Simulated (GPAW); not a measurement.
**GdSe: exchange couplings by hand from total energies**

Can a spin model with one coupling foretell the energy of a further order of GdSe?

Main program and level: GPAW 26.7.0; PBE with U = 6 eV on Gd f; plane waves with GPAW's PAW setups, scalar-relativistic.

**1. Set-up**

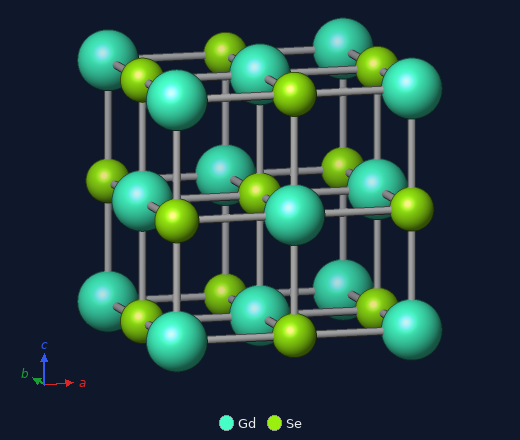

The starting structure, seen slightly off an axis (gadolinium teal, selenium green). This picture shows the conventional cell, with its axes. Some periodic images of atoms are drawn too.

**2. The parallel order**

All energies count from this run. A Hubbard U of customary size acts on the open shell; it was not fitted to this crystal.

Input file order1.py:

```python
import json
import numpy as np
from ase import Atoms
from ase.parallel import paropen, parprint
from gpaw import GPAW

atoms = Atoms(['Gd', 'Se'],
    cell=[[0.0, 2.8855, 2.8855],
         [2.8855, 0.0, 2.8855],
         [2.8855, 2.8855, 0.0]],
    scaled_positions=[[0.0, 0.0, 0.0],
         [0.5, 0.5, 0.5]],
    pbc=True,
    magmoms=[7.0, 0.0])
atoms.calc = GPAW(mode={'name': 'pw', 'ecut': 700},
    xc='PBE',
    kpts={'size': (6, 6, 6), 'gamma': True},
    occupations={'name': 'fermi-dirac', 'width': 0.02},
    convergence={'density': 1e-05, 'energy': 1e-05},
    maxiter=200,
    setups={'Gd': ':f,6.0'},
    symmetry={'tolerance': 1e-4},
    txt='order1.txt')
e = atoms.get_potential_energy(force_consistent=True)
res = {'free_energy': e, 'energy_sigma0': atoms.get_potential_energy(), 'fermi_energy': atoms.calc.get_fermi_level()}
res['moments'] = atoms.get_magnetic_moments().tolist()
res['total'] = atoms.get_magnetic_moment()
parprint('site moments (muB):', np.round(res['moments'], 3))
parprint(f"total moment: {res['total']:.3f} muB")
parprint(f'free energy: {e:.6f} eV')
atoms.calc.write('order1.gpw')
n = atoms.calc.get_pseudo_density()
up, down = (atoms.calc.get_pseudo_density(spin=i) for i in (0, 1))
np.savez('grids.npz', density=n, spin=up - down)
with paropen('results.json', 'w') as f:
    json.dump(res, f)
```

Run with:

```
> OMP_NUM_THREADS=1 python3 order1.py > order1.log
```

Numbers of over 12 decimals in the logs are rounded to 6 here.

Log:

```text
site moments (muB): [ 6.958 -0.033]
total moment: 7.083 muB
free energy: -20.680716 eV

--- order1.txt ---
Input parameters:
  mode=PW(ecut=700),
  convergence={'density': 1e-05, 'energy': 1e-05},
  kpts=MonkhorstPack(size=(6, 6, 6), gamma=True),
  maxiter=200,
  occupations=Occupations(name='fermi-dirac', width=0.02),
  setups={'Gd': ':f,6.0'},
  symmetry=Symmetry(tolerance=0.0001),
  xc=XC(name='PBE')

[...]
|          8 |         2.062 |     1.000 |        10.886 |     0.005 |
[...]
|         18 |        11.114 |     0.000 |        13.662 |     0.000 |
|         19 |        11.114 |     0.000 |        13.662 |     0.000 |
|         20 |        11.332 |     0.000 |        13.662 |     0.000 |
|        ... |               |           |               |           |
|         22 |        23.400 |     0.000 |        24.183 |     0.000 |

No gap
No difference between direct/indirect transitions


[key lines of the parts left out:]
Free energy:     -20.680716
Converged in 12 steps
dipole moment: (-32.221998, -32.221998, -32.221998)  # |e|*Ang
Fermi level: 10.781
```

The job ended after 27 s (1 MPI rank of Arm Neoverse V2, shared host; peak memory 0.21 GiB).

Spin moment in the augmentation sphere by atom:

```
atom  spin moment in the augmentation sphere (μB)
 Gd1                                         6.96
 Se2                                        -0.03
```

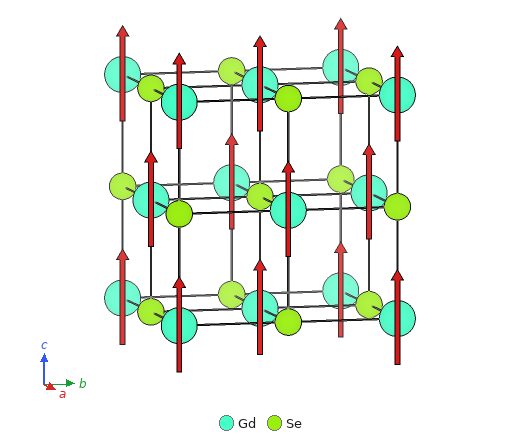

Spin moment in the augmentation sphere as arrows, the longest 6.96 μB. Up and down stand for the sign. Arrows give size and sign along the axis of quantisation, drawn up and down the page. Some periodic images of atoms are drawn too.

Numbers from this step:

```yaml
magnetization: 7.083 μB
final_state: ferromagnetic
```

After 12 cycles the largest moment stands at 6.96 μB.

**3. The orders used for the fit**

The other orders were run with the same settings, on meshes that hold the same points. Free energies (smearing 0.02 eV, its entropy term included) are divided by the number of Gd atoms; q is in fractions of the reciprocal vectors of the first run's cell.

```
            order  atoms   mesh  free energy (eV)  eV per Gd  largest moment (μB)
              F +      2  6×6×6          -20.6807   -20.6807                 6.96
AF q=(0,0,1/2) +-      4  6×6×3          -41.4254   -20.7127                 7.01
```

**4. Counting neighbours**

With E = −Σ J e_i·e_j over ordered pairs of unit vectors, turning a neighbour from parallel to opposed costs 2J a Gd atom. So an order lies 2 Σ n J over the parallel one, n being the opposed neighbours in each shell.

```
shell  distance (Å)  neighbours  opposed in AF q=(0,0,1/2) +-  opposed in AF q=(0,1/2,1/2) +-
   J1          4.08          12                             6                               8
   J2          5.77           6                             6                               0
```

Only J1 is kept.

**5. Solving**

```
2 × 6 × J1 = -31.99 meV    (AF q=(0,0,1/2) +-)
J1 = -2.67 meV
```

**6. The test**

The couplings now give the orders that were left out:

```
2 × 8 × (-2.67) = -42.72 meV    (AF q=(0,1/2,1/2) +-)
```

The runs themselves:

```
              order  atoms   mesh  free energy (eV)  eV per Gd  largest moment (μB)  over the parallel order (meV)  foretold (meV)
AF q=(0,1/2,1/2) +-      4  6×3×6          -41.3833   -20.6916                 6.98                         -10.93          -42.72
```

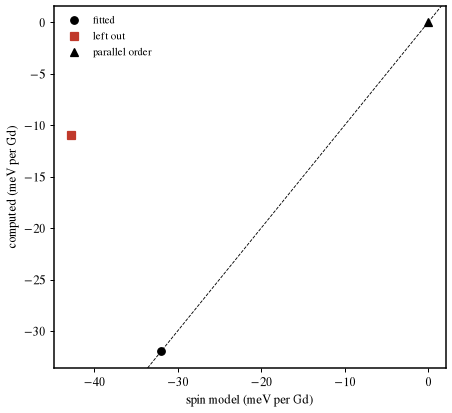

Computed energies of the orders against the model; the dashed line marks agreement.

**7. One more shell**

The miss asks for the next shell, which takes one more order into the fit and leaves none for a test.

```
2 × 6 × J1 + 2 × 6 × J2 = -31.99 meV    (AF q=(0,0,1/2) +-)
2 × 8 × J1 = -10.93 meV    (AF q=(0,1/2,1/2) +-)
J1 = -0.68 meV
J2 = -1.98 meV
```

**8. Summary of results**

```
J1 (Gd–Gd at 4.08 Å)                : -2.67 meV
largest miss on the orders left out : 32 meV
J1 with 2 shells                    : -0.68 meV
J2 with 2 shells                    : -1.98 meV
```

What this shows: The model misses the order left out by 32 meV, 99 % of the span of the orders, so it fails: these couplings alone don't describe the crystal. With the next shell added the couplings are J1 = -0.68 and J2 = -1.98 meV, untested. The first dropped shell that the test feels is J2 at 5.77 Å. The site moments spread by 0.79 % over the orders. In a metal couplings reach far, and the mesh was not tested. The couplings are effective ones: further shells with opposed neighbours are folded into them or show in the miss. No mean-field temperature is given: it needs a model that holds, an unfrustrated order and couplings in all three dimensions. The f shell is half filled, so the spin-only picture is fair.

[Logs and program files are shortened in this print: banners, set-up blocks, solver, clock and traceback lines can be left out without a mark of their own.]

[Logs are printed without paths, hosts, clocks, repeated set-up lines and the standing remarks that a program may print on its own settings, such as how far it seeks lower states.]

[Hosts, paths, dates, database ids (printed as entryN), source tags and the programs' standing remarks are cut or masked in the printed files.]

[Where a cell is said to come from a database of computed structures, the database is the Materials Project.]
